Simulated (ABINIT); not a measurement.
# SnS2 (Berndtite-2T): bands and cutoff in G0W0 with ABINIT, part 2 of 2

Aim: raise bands and screening cutoff together for SnS2 (Berndtite-2T) and follow gap and time.

ABINIT 10.8.3; PBE and many-body steps on it, plane waves. Known limits of the many-body steps: not at the basis limit; no spin-orbit coupling; coarse k mesh.

So far. Step 3 (Screening, 3×3×2 mesh, 174 bands, screening to 127.6 eV): Local fields lower ε∞ by 14 %. On a Γ-centred mesh this coarse the value itself is usually too large, while a short band sum pulls it down. Step 4 (174 bands, 127.6 eV): The gap on the mesh goes from 1.90 eV to 2.80 eV, a correction of +0.90 eV.

The database entry behind the starting cell differs from later determinations by our own check (c about 0.5 % short), so it need not match the best structure at ambient conditions.

**6. 256 bands, 169 eV**

This step: G0W0 on PBE, plane waves, norm-conserving pseudopotentials.

Contents of run.abi:

```
acell 3*1.0 Angstrom
rprim 
  3.639000000016 -0.000000000004 0.000000000000
  -1.819500000005 3.151466444388 0.000000000000
  0.000000000000 0.000000000000 5.868000000000
ntypat 2
znucl 50 16
natom 3
typat 1 2 2
xred 
  0.000000000000 0.000000000000 0.000000000000
  0.333333333333 0.666666666667 0.250000000000
  0.666666666667 0.333333333333 0.750000000000
pp_dirpath "pseudos"
pseudos "Sn.upf, S.upf"
ecut 38
ngkpt 3 3 2
nshiftk 1
shiftk 0 0 0
kptopt 1
chksymbreak 0
istwfk *1
occopt 1
irdwfk 1
optdriver 4
nband 256
gwcalctyp 0
ecutsigx 38
symsigma 1
nkptgw 3
kptgw 
  0.0000000000 0.0000000000 0.0000000000
  0.3333333333 0.0000000000 0.5000000000
  0.0000000000 0.0000000000 0.5000000000
bdgw 
  15 19
  16 19
  16 19
ecuteps 6.21
irdscr 1
ppmodel 1
indata_prefix "in"
outdata_prefix "out"
tmpdata_prefix "tmp"
```

Command:

```console
OMP_NUM_THREADS=1 mpirun -n 8 abinit run.abi > log
```

Output:

```text
.Version 10.8.3 of ABINIT. v10.8.2 released Aug 2026.

 Symmetries : space group P-3 m 1 (#164); Bravais hP (primitive hexag.)
[... echo of the input left out ...]
== DATASET  1 ==================================================================
-   mpi_nproc: 8, omp_nthreads: 1 (-1 if OMP is not activated)

--- !DatasetInfo
iteration_state: {dtset: 1, }
dimensions: {natom: 3, nkpt: 6, mband: 256, nsppol: 1, nspinor: 1, nspden: 1, mpw: 5155, }
cutoff_energies: {ecut:  38.0, pawecutdg:  -1.0, }
electrons: {nelect:   3.40000000E+01, charge:   0.00000000E+00, occopt:   1.00000000E+00, tsmear:   1.00000000E-02, }

 SIGMA: Calculation of the GW corrections

 Based on a program developped by R.W. Godby, V. Olevano, G. Onida, and L. Reining.
 Incorporated in ABINIT by V. Olevano, G.-M. Rignanese, and M. Torrent.
.Using double precision arithmetic ; gwpc =  8

[... cell and pseudopotentials left out ...]
--------------------------------------------------------------------------------

 ==== K-mesh for the wavefunctions ====
 Number of points in the irreducible wedge :     6
[... list of points left out ...]
 Together with 12 symmetry operations and time-reversal symmetry
 yields    18 points in the full Brillouin Zone.

 ==== Q-mesh for screening function ====
 Number of points in the irreducible wedge :     6
[... list of points left out ...]
 Together with 12 symmetry operations and time-reversal symmetry
 yields    18 points in the full Brillouin Zone.

 vcoul_init : cutoff-mode = AUXILIARY_FUNCTION
 q-points for optical limit:   1
     1)      0.000010    0.000020    0.000030
 setmesh: FFT mesh size selected  =    36x   36x   64
          total number of points  =        82944

 Number of electrons calculated from density =   34.0000; Expected =   34.0000
[...]
number of plane-waves for wavefunctions          5155
 number of bands                                   256
 number of q-points in IBZ                           6
 number of frequencies                               2
 number of real frequencies                          1
 number of imag frequencies                          1

 matrix elements of self-energy operator (all in [eV])

 Perturbative Calculation

--- !SelfEnergy_ee
iteration_state: {dtset: 1, }
kpoint     : [   0.000,    0.000,    0.000, ]
spin       : 1
KS_gap     :    1.967
QP_gap     :    2.908
Delta_QP_KS:    0.941
data: !SigmaeeData |
     Band     E0 <VxcDFT>   SigX SigC(E0)      Z dSigC/dE  Sig(E)    E-E0       E
       15   4.476 -13.684 -16.341   1.891   0.770  -0.299 -14.274  -0.590   3.886
       16   4.476 -13.684 -16.341   1.891   0.770  -0.299 -14.274  -0.590   3.886
       17   4.862 -13.523 -16.120   1.783   0.772  -0.295 -14.151  -0.628   4.234
[...]
--- !SelfEnergy_ee
iteration_state: {dtset: 1, }
kpoint     : [   0.333,    0.000,    0.500, ]
spin       : 1
KS_gap     :    2.444
QP_gap     :    3.344
Delta_QP_KS:    0.900
data: !SigmaeeData |
     Band     E0 <VxcDFT>   SigX SigC(E0)      Z dSigC/dE  Sig(E)    E-E0       E
[...]
--- !SelfEnergy_ee
iteration_state: {dtset: 1, }
kpoint     : [   0.000,    0.000,    0.500, ]
spin       : 1
KS_gap     :    3.371
QP_gap     :    4.347
Delta_QP_KS:    0.976
data: !SigmaeeData |
     Band     E0 <VxcDFT>   SigX SigC(E0)      Z dSigC/dE  Sig(E)    E-E0       E
[...]
18   7.986 -13.896  -9.397  -4.002   0.788  -0.268 -13.505   0.392   8.378
       19   8.596 -11.147  -6.403  -4.412   0.807  -0.240 -10.880   0.267   8.864

== END DATASET(S) ==============================================================
================================================================================

 -outvars: echo values of variables after computation  --------
           etotal      0.0000000000E+00
            nband         256
             nkpt           6
          spgroup         164
 [... the other variables as echoed above ...]

 Calculation completed.
```

Run time: 15 s. Hardware: 8 MPI ranks of Arm Neoverse V2, shared host; peak memory 1.6 GiB; 2 min of CPU time.

This step gave:

```
G0W0 gap on the points computed              : 2.818 eV
starting gap on the mesh                     : 1.903 eV
k of the valence top                         : 0, 0, 0
k of the conduction bottom                   : 0.3333, 0, 0.5
Z at the valence top                         : 0.772
Z at the conduction bottom                   : 0.795
least direct G0W0 gap on the computed points : 2.907 eV
```

Against G0W0 in ABINIT (3×3×2 mesh, 174 bands, screening to 127.6 eV, Godby-Needs plasmon pole), the gap moves by +0.018 eV.

**7. Screening, 3×3×2 mesh, 386 bands, screening to 225.3 eV**

This step: RPA screening on PBE, plane waves, norm-conserving pseudopotentials.

run.abi: that of step 6 with these lines changed.

```diff
@@ -24,19 +24,8 @@
 irdwfk 1
-optdriver 4
-nband 256
-gwcalctyp 0
-ecutsigx 38
-symsigma 1
-nkptgw 3
-kptgw 
-  0.0000000000 0.0000000000 0.0000000000
-  0.3333333333 0.0000000000 0.5000000000
-  0.0000000000 0.0000000000 0.5000000000
-bdgw 
-  15 19
-  16 19
-  16 19
-ecuteps 6.21
-irdscr 1
-ppmodel 1
+optdriver 3
+nband 386
+ecuteps 8.28
+inclvkb 2
+awtr 1
+symchi 1
 indata_prefix "in"
```

Output:

```text
.Version 10.8.3 of ABINIT. v10.8.2 released Aug 2026.

 Symmetries : space group P-3 m 1 (#164); Bravais hP (primitive hexag.)
[... echo of the input left out ...]
== DATASET  1 ==================================================================
-   mpi_nproc: 8, omp_nthreads: 1 (-1 if OMP is not activated)

--- !DatasetInfo
iteration_state: {dtset: 1, }
dimensions: {natom: 3, nkpt: 6, mband: 386, nsppol: 1, nspinor: 1, nspden: 1, mpw: 5155, }
cutoff_energies: {ecut:  38.0, pawecutdg:  -1.0, }
[...]
--------------------------------------------------------------------------------
[... chi0 elements left out ...]
 For q-point:  0.000010 0.000020 0.000030
  dielectric constant =  11.0395
  dielectric constant without local fields =  12.8472

  Average fulfillment of the sum rule on Im[epsilon] for q-point    1 :     88.40  [%]
[... wings left out ...]
  q-point number  2        q = ( 0.333333, 0.000000, 0.000000) [r.l.u.]
--------------------------------------------------------------------------------
[... chi0 elements left out ...]
  Average fulfillment of the sum rule on Im[epsilon] for q-point    2 :     90.49  [%]

 [... 4 further q-points ...]
```

Elapsed: 56 s, on 8 MPI ranks; peak memory 2.3 GiB.

Numbers from this step:

```yaml
eps_infinity_with_local_fields_on_this_mesh_along_the_program_s_q_direction: 11.04
the_same_without_local_fields: 12.85
plasma_frequency: 26.39 eV
plane_waves_in_the_screening_matrix: 537
```

**8. 386 bands, 225.3 eV**

This step: G0W0 on PBE, plane waves, norm-conserving pseudopotentials.

run.abi: that of step 7 with these lines changed.

```diff
@@ -24,8 +24,19 @@
 irdwfk 1
-optdriver 3
+optdriver 4
 nband 386
+gwcalctyp 0
+ecutsigx 38
+symsigma 1
+nkptgw 3
+kptgw 
+  0.0000000000 0.0000000000 0.0000000000
+  0.3333333333 0.0000000000 0.5000000000
+  0.0000000000 0.0000000000 0.5000000000
+bdgw 
+  15 19
+  16 19
+  16 19
 ecuteps 8.28
-inclvkb 2
-awtr 1
-symchi 1
+irdscr 1
+ppmodel 1
 indata_prefix "in"
```

Output:

```text
.Version 10.8.3 of ABINIT. v10.8.2 released Aug 2026.

 Symmetries : space group P-3 m 1 (#164); Bravais hP (primitive hexag.)
[... echo of the input left out ...]
== DATASET  1 ==================================================================
-   mpi_nproc: 8, omp_nthreads: 1 (-1 if OMP is not activated)

--- !DatasetInfo
iteration_state: {dtset: 1, }
dimensions: {natom: 3, nkpt: 6, mband: 386, nsppol: 1, nspinor: 1, nspden: 1, mpw: 5155, }
cutoff_energies: {ecut:  38.0, pawecutdg:  -1.0, }
[...]
Band     E0 <VxcDFT>   SigX SigC(E0)      Z dSigC/dE  Sig(E)    E-E0       E
[...]
18   7.986 -13.896  -9.397  -4.132   0.788  -0.269 -13.607   0.289   8.275
       19   8.596 -11.147  -6.403  -4.490   0.807  -0.240 -10.942   0.205   8.801

== END DATASET(S) ==============================================================
================================================================================

 -outvars: echo values of variables after computation  --------
           etotal      0.0000000000E+00
            nband         386
             nkpt           6
          spgroup         164
 [... the other variables as echoed above ...]

 Calculation completed.
```

It took 56 s on 8 MPI ranks; peak memory 2.7 GiB.

This step gave:

| Item | Value |
| --- | --- |
| G0W0 gap on the points computed | 2.834 eV |
| starting gap on the mesh | 1.903 eV |
| k of the valence top | 0, 0, 0 |
| k of the conduction bottom | 0.3333, 0, 0.5 |
| least direct G0W0 gap on the computed points | 2.912 eV |

Against G0W0 in ABINIT (3×3×2 mesh, 256 bands, screening to 169 eV, Godby-Needs plasmon pole), the gap moves by +0.016 eV.

**9. Screening, 3×3×2 mesh, 563 bands, screening to 292.8 eV**

This step: RPA screening on PBE, plane waves, norm-conserving pseudopotentials.

run.abi: that of step 8 with these lines changed.

```diff
@@ -24,19 +24,8 @@
 irdwfk 1
-optdriver 4
-nband 386
-gwcalctyp 0
-ecutsigx 38
-symsigma 1
-nkptgw 3
-kptgw 
-  0.0000000000 0.0000000000 0.0000000000
-  0.3333333333 0.0000000000 0.5000000000
-  0.0000000000 0.0000000000 0.5000000000
-bdgw 
-  15 19
-  16 19
-  16 19
-ecuteps 8.28
-irdscr 1
-ppmodel 1
+optdriver 3
+nband 563
+ecuteps 10.76
+inclvkb 2
+awtr 1
+symchi 1
 indata_prefix "in"
```

Output:

```text
.Version 10.8.3 of ABINIT. v10.8.2 released Aug 2026.

 Symmetries : space group P-3 m 1 (#164); Bravais hP (primitive hexag.)
[... echo of the input left out ...]
== DATASET  1 ==================================================================
-   mpi_nproc: 8, omp_nthreads: 1 (-1 if OMP is not activated)

--- !DatasetInfo
iteration_state: {dtset: 1, }
dimensions: {natom: 3, nkpt: 6, mband: 563, nsppol: 1, nspinor: 1, nspden: 1, mpw: 5155, }
cutoff_energies: {ecut:  38.0, pawecutdg:  -1.0, }
[...]
--------------------------------------------------------------------------------
[... chi0 elements left out ...]
 For q-point:  0.000010 0.000020 0.000030
  dielectric constant =  11.0361
  dielectric constant without local fields =  12.8476

  Average fulfillment of the sum rule on Im[epsilon] for q-point    1 :     93.30  [%]
[... wings left out ...]
  q-point number  2        q = ( 0.333333, 0.000000, 0.000000) [r.l.u.]
--------------------------------------------------------------------------------
[... chi0 elements left out ...]
  Average fulfillment of the sum rule on Im[epsilon] for q-point    2 :     94.73  [%]

 [... 4 further q-points ...]
```

Run time: 2.1 min. Hardware: 8 MPI ranks; peak memory 3.1 GiB; 16 min of CPU time.

This step gave:

* ε∞ with local fields, on this mesh, along the program's q direction: 11.04
* the same without local fields: 12.85
* plasma frequency: 26.39 eV
* plane waves in the screening matrix: 761

**10. 563 bands, 292.8 eV**

This step: G0W0 on PBE, plane waves, norm-conserving pseudopotentials.

run.abi: that of step 9 with these lines changed.

```diff
@@ -24,8 +24,19 @@
 irdwfk 1
-optdriver 3
+optdriver 4
 nband 563
+gwcalctyp 0
+ecutsigx 38
+symsigma 1
+nkptgw 3
+kptgw 
+  0.0000000000 0.0000000000 0.0000000000
+  0.3333333333 0.0000000000 0.5000000000
+  0.0000000000 0.0000000000 0.5000000000
+bdgw 
+  15 19
+  16 19
+  16 19
 ecuteps 10.76
-inclvkb 2
-awtr 1
-symchi 1
+irdscr 1
+ppmodel 1
 indata_prefix "in"
```

Output:

```text
.Version 10.8.3 of ABINIT. v10.8.2 released Aug 2026.

 Symmetries : space group P-3 m 1 (#164); Bravais hP (primitive hexag.)
[... echo of the input left out ...]
== DATASET  1 ==================================================================
-   mpi_nproc: 8, omp_nthreads: 1 (-1 if OMP is not activated)

--- !DatasetInfo
iteration_state: {dtset: 1, }
dimensions: {natom: 3, nkpt: 6, mband: 563, nsppol: 1, nspinor: 1, nspden: 1, mpw: 5155, }
cutoff_energies: {ecut:  38.0, pawecutdg:  -1.0, }
[...]
Band     E0 <VxcDFT>   SigX SigC(E0)      Z dSigC/dE  Sig(E)    E-E0       E
[...]
18   7.986 -13.896  -9.397  -4.204   0.788  -0.270 -13.664   0.232   8.218
       19   8.596 -11.147  -6.403  -4.533   0.806  -0.240 -10.977   0.170   8.766

== END DATASET(S) ==============================================================
================================================================================

 -outvars: echo values of variables after computation  --------
           etotal      0.0000000000E+00
            nband         563
             nkpt           6
          spgroup         164
 [... the other variables as echoed above ...]

 Calculation completed.
```

Wall time 2.6 min (8 MPI ranks); peak memory 4.2 GiB.

This step gave:

| Property | Result |
| --- | --- |
| G0W0 gap on the points computed | 2.84 eV |
| starting gap on the mesh | 1.903 eV |
| k of the valence top | 0, 0, 0 |
| k of the conduction bottom | 0.3333, 0, 0.5 |
| least direct G0W0 gap on the computed points | 2.91 eV |

Against G0W0 in ABINIT (3×3×2 mesh, 386 bands, screening to 225.3 eV, Godby-Needs plasmon pole), the gap moves by +0.006 eV.

**11. Screening, 3×3×2 mesh, 811 bands, screening to 375.5 eV**

This step: RPA screening on PBE, plane waves, norm-conserving pseudopotentials.

run.abi: that of step 10 with these lines changed.

```diff
@@ -24,19 +24,8 @@
 irdwfk 1
-optdriver 4
-nband 563
-gwcalctyp 0
-ecutsigx 38
-symsigma 1
-nkptgw 3
-kptgw 
-  0.0000000000 0.0000000000 0.0000000000
-  0.3333333333 0.0000000000 0.5000000000
-  0.0000000000 0.0000000000 0.5000000000
-bdgw 
-  15 19
-  16 19
-  16 19
-ecuteps 10.76
-irdscr 1
-ppmodel 1
+optdriver 3
+nband 811
+ecuteps 13.8
+inclvkb 2
+awtr 1
+symchi 1
 indata_prefix "in"
```

Output:

```text
.Version 10.8.3 of ABINIT. v10.8.2 released Aug 2026.

 Symmetries : space group P-3 m 1 (#164); Bravais hP (primitive hexag.)
[... echo of the input left out ...]
== DATASET  1 ==================================================================
-   mpi_nproc: 8, omp_nthreads: 1 (-1 if OMP is not activated)

--- !DatasetInfo
iteration_state: {dtset: 1, }
dimensions: {natom: 3, nkpt: 6, mband: 811, nsppol: 1, nspinor: 1, nspden: 1, mpw: 5155, }
cutoff_energies: {ecut:  38.0, pawecutdg:  -1.0, }
[...]
--------------------------------------------------------------------------------
[... chi0 elements left out ...]
 For q-point:  0.000010 0.000020 0.000030
  dielectric constant =  11.0327
  dielectric constant without local fields =  12.8477

  Average fulfillment of the sum rule on Im[epsilon] for q-point    1 :     96.64  [%]
[... wings left out ...]
  q-point number  2        q = ( 0.333333, 0.000000, 0.000000) [r.l.u.]
--------------------------------------------------------------------------------
[... chi0 elements left out ...]
  Average fulfillment of the sum rule on Im[epsilon] for q-point    2 :     97.60  [%]

 [... 4 further q-points ...]
```

Wall time 5.3 min (8 MPI ranks); peak memory 4.8 GiB; 43 min of CPU time.

Numbers from this step:

```yaml
eps_infinity_with_local_fields_on_this_mesh_along_the_program_s_q_direction: 11.03
the_same_without_local_fields: 12.85
plasma_frequency: 26.39 eV
plane_waves_in_the_screening_matrix: 1099
```

**12. 811 bands, 375.5 eV**

This step: G0W0 on PBE, plane waves, norm-conserving pseudopotentials.

run.abi: that of step 11 with these lines changed.

```diff
@@ -24,8 +24,19 @@
 irdwfk 1
-optdriver 3
+optdriver 4
 nband 811
+gwcalctyp 0
+ecutsigx 38
+symsigma 1
+nkptgw 3
+kptgw 
+  0.0000000000 0.0000000000 0.0000000000
+  0.3333333333 0.0000000000 0.5000000000
+  0.0000000000 0.0000000000 0.5000000000
+bdgw 
+  15 19
+  16 19
+  16 19
 ecuteps 13.8
-inclvkb 2
-awtr 1
-symchi 1
+irdscr 1
+ppmodel 1
 indata_prefix "in"
```

Output:

```text
.Version 10.8.3 of ABINIT. v10.8.2 released Aug 2026.

 Symmetries : space group P-3 m 1 (#164); Bravais hP (primitive hexag.)
[... echo of the input left out ...]
== DATASET  1 ==================================================================
-   mpi_nproc: 8, omp_nthreads: 1 (-1 if OMP is not activated)

--- !DatasetInfo
iteration_state: {dtset: 1, }
dimensions: {natom: 3, nkpt: 6, mband: 811, nsppol: 1, nspinor: 1, nspden: 1, mpw: 5155, }
cutoff_energies: {ecut:  38.0, pawecutdg:  -1.0, }
[...]
Band     E0 <VxcDFT>   SigX SigC(E0)      Z dSigC/dE  Sig(E)    E-E0       E
[...]
18   7.986 -13.896  -9.397  -4.248   0.787  -0.270 -13.699   0.197   8.183
       19   8.596 -11.147  -6.403  -4.560   0.806  -0.240 -10.999   0.148   8.745

== END DATASET(S) ==============================================================
================================================================================

 -outvars: echo values of variables after computation  --------
           etotal      0.0000000000E+00
            nband         811
             nkpt           6
          spgroup         164
 [... the other variables as echoed above ...]

 Calculation completed.
```

Run time: 7.7 min. Hardware: 8 MPI ranks; peak memory 7.5 GiB; 62 min of CPU time.

This step gave:

* G0W0 gap on the points computed: 2.846 eV
* starting gap on the mesh: 1.903 eV
* k of the valence top: 0, 0, 0
* k of the conduction bottom: 0.3333, 0, 0.5
* least direct G0W0 gap on the computed points: 2.913 eV

Against G0W0 in ABINIT (3×3×2 mesh, 563 bands, screening to 292.8 eV, Godby-Needs plasmon pole), the gap moves by +0.006 eV.

**13. Side by side**

Times are wall times on 8 MPI ranks of Arm Neoverse V2, shared host, good to a factor of about two. A run's time includes the screening step that it read.

```tsv
run	mesh	bands	screening cutoff (eV)	DFT gap (eV)	gap on the mesh (eV)	direct (eV)	ε∞ used	time
174 bands, 127.6 eV	3×3×2	174	127.6	1.903	2.800	2.898	11.04	23 s
256 bands, 169 eV	3×3×2	256	169	1.903	2.818	2.907	11.04	40 s
386 bands, 225.3 eV	3×3×2	386	225.3	1.903	2.834	2.912	11.04	1.9 min
563 bands, 292.8 eV	3×3×2	563	292.8	1.903	2.840	2.910	11.04	4.7 min
811 bands, 375.5 eV	3×3×2	811	375.5	1.903	2.846	2.913	11.03	13 min
```

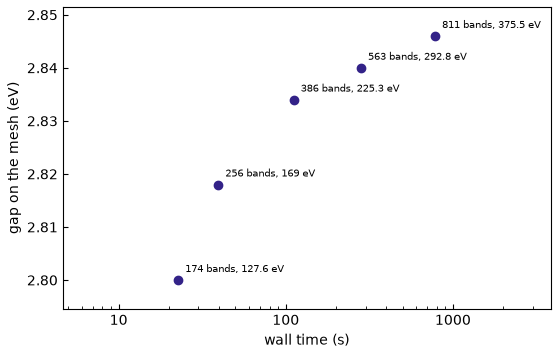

Result against wall time.

**14. Summary of results**

| Item | Value |
| --- | --- |
| 174 bands, 127.6 eV | 2.800 eV |
| 256 bands, 169 eV | 2.818 eV |
| 386 bands, 225.3 eV | 2.834 eV |
| 563 bands, 292.8 eV | 2.840 eV |
| 811 bands, 375.5 eV | 2.846 eV |
| known limits | not at the basis limit; no spin-orbit coupling; coarse k mesh |

In words: From the first rung to the last the gap moves by +0.05 eV for 34 times the time. In the G0W0 runs levels were corrected at 3 k points alone, so a gap called «on the mesh» is the least over those, and an edge elsewhere would be missed. A denser mesh or path gives a starting gap of 1.42 eV: the GW mesh misses a band edge, so its gaps are not the fundamental one. The 3×3×2 mesh is coarse for this cell, which bears on the long-range parts of exchange and screening. The many-body steps are scalar-relativistic: spin-orbit coupling is not in them.

[Paths, hosts, dates, memory and timing lines, banners, echoed tables and standing remarks are left out of the program output.]

[Logs are printed without paths, hosts, clocks, repeated set-up lines and the standing remarks that a program may print on its own settings, such as how far it seeks lower states.]

[Runs of the session that timed out or met a known fault of the program may be left out.]

[Hosts, paths, dates, database ids (printed as entryN), source tags and the programs' standing remarks are cut or masked in the printed files.]

[G0W0 gaps are taken among the corrected bands and points alone; a level outside them can change the order at an edge.]

[Where the unnamed code stands beside ABINIT at settings called matched, ABINIT's density can come from a denser mesh and the files from another edition; pairs whose starting gaps differed by over 0.03 eV were left out, so agreement reads better than it is.]
